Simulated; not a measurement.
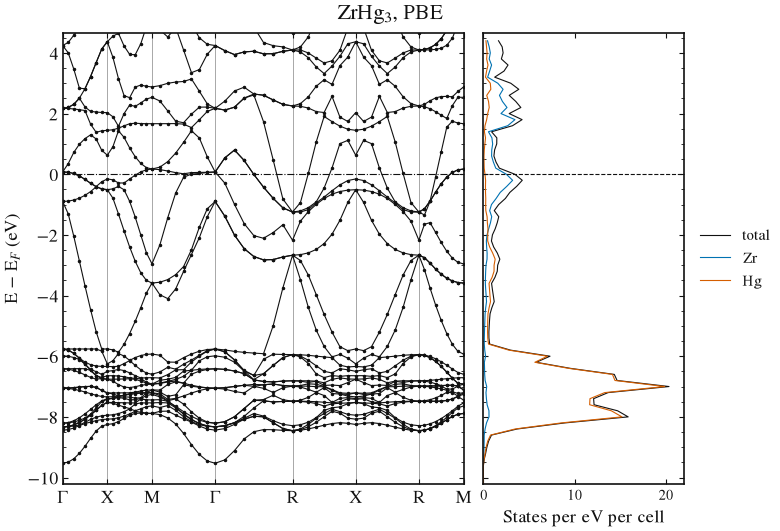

Band structure and density of states. Energies are counted from the Fermi level. The path runs straight from each named point to the next. The partial curves are projected on Löwdin-orthogonalised atomic shells.

Structure: ZrHg$_{3}$, space group Pm-3m, 4 atoms in the cell.

Computed with an electronic-structure code: DFT, PBE, PAW with the program's default frozen-core files, scalar-relativistic, no spin polarisation, 8×8×8 k mesh, Fermi-Dirac smearing of 0.05 eV.

**Does this material conduct, going by its bands?**

A metal: bands cross the Fermi level along this path.

**Where is the tallest peak in the window, and which states make it?**

The tallest peak in the window is at −7.0 eV; by projected weight it is Hg almost alone.

**What is the density of states at the Fermi level?**

The density of states at the Fermi level isn't well fixed here: it changes fast, and within 0.3 eV it runs from 1.6 to 4.3 per eV and cell.

**Which levels at Γ lie nearest to the Fermi level?**

At Γ the nearest levels lie 0.90 eV below and 0.07 eV above the Fermi level.

**On which lines of the path do bands cross the Fermi level?**

Bands cross the Fermi level on every line of the path.

The cell is at 5 GPa in this functional. Spin-orbit coupling is left out, which matters for Hg.

The run behind this (4 atoms in its input) took 20 s of wall time on one thread (processor not recorded). The program was a development build.
